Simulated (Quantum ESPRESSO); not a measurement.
## K: pressure against volume, fitted and tested on a withheld row

The database entry behind the starting cell lists a temperature near 5 K, so it need not match the best structure at ambient conditions.

System: K, 1 K in the cell, space group Im-3m. From the study “K (Im-3m): phonons against volume”.

Method: DFT LDA, scalar-relativistic, plane waves, GBRV ultrasoft pseudopotentials (Quantum ESPRESSO 7.5). Settings shared by all rows: cutoff 40 Ry, 10×10×10 k-mesh, Marzari-Vanderbilt occupations, smearing width 0.02 Ry, SCF threshold 1.00e-12 Ry. The q-mesh is coarse, and the expansion can converge slowly with it. The fitted bulk modulus rises from 4.86 to 5.81 GPa between 100 and 200 K while the crystal expands, which a sound fit does not give, so modulus and expansion are not to be trusted. The printed pressures lie 0.65 GPa below −dE/dV of the same runs on average, in a series that spans 0.42 GPa: energy and stress disagree, as they do when the basis is incomplete, so the pressures are not converged, and volume, bulk modulus and expansion from the fit are rough.

Each row is one run; the cell is scaled evenly and the fractional positions agree within 0.0002.

Computed values, one withheld (times on 4 MPI ranks of Arm Neoverse V2, shared host):

| volume (Å³/atom) | pressure (GPa) | time |
| --- | --- | --- |
| 59.971 | -0.346 | 7.9 s |
| 61.195 | -0.442 | 8.6 s |
| 62.418 | ? | 8.7 s |
| 63.642 | -0.614 | 8.1 s |
| 64.866 | -0.685 | 7.2 s |
| 66.396 | -0.768 | 8.6 s |

What pressure should the row at volume = 62.418 Å³/atom hold? Fit a suitable law to the other rows.

**Law.** The bulk modulus is B = −dP/d ln V, and it changes with volume, so the pressure is fitted as a parabola in u = ln(V/63.642). In symbols, P = c0 + c1 u + c2 u², with pressure in GPa.

**Fit.** Least squares on 5 rows gives c0 = -0.61265, c1 = -4.00887 and c2 = 8.17864.

```csv
volume (Å³/atom),u,computed,fit,computed − fit
59.971,-0.059413,-0.346,-0.3456,-0.0004
61.195,-0.039208,-0.442,-0.4429,0.0009
63.642,0,-0.614,-0.6127,-0.0013
64.866,0.01905,-0.685,-0.6861,0.0011
66.396,0.042363,-0.768,-0.7678,-0.0002
```

At V = 63.642, where u = 0, the slope gives B = −dP/d ln V = 4.01 GPa.

The printed pressures lie about 0.65 GPa under −dE/dV of the same runs, a sign of an unconverged basis, so the zero of this fit need not be the minimum of the energy.

**Prediction.** At volume = 62.418 Å³/atom, u = -0.01942, so the law predicts -0.5317 GPa. The computed value is -0.534 GPa, 0.0023 below the prediction (0.4 % of it). The row lies between fitted rows, so this is an interpolation. The miss is 2.6 times the rms residual of the fit, 0.0009.

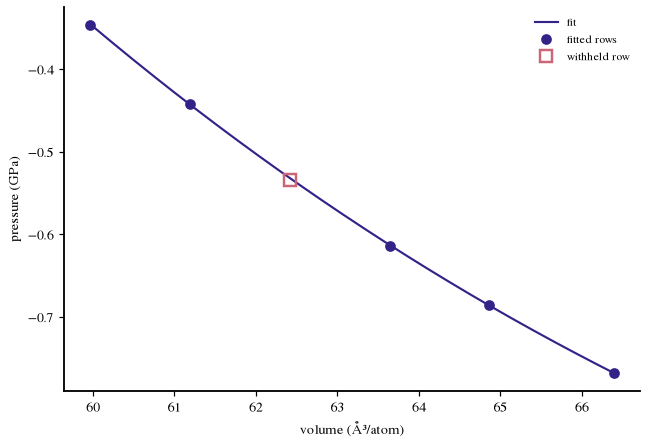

The rows, the fitted law and the withheld row.

[Logs are printed without paths, hosts, clocks, repeated set-up lines and the standing remarks that a program may print on its own settings, such as how far it seeks lower states.]

[Hosts, paths, dates, database ids (printed as entryN), source tags and the programs' standing remarks are cut or masked in the printed files.]

[A step with changed settings may run another functional than the one named; its input shows which.]
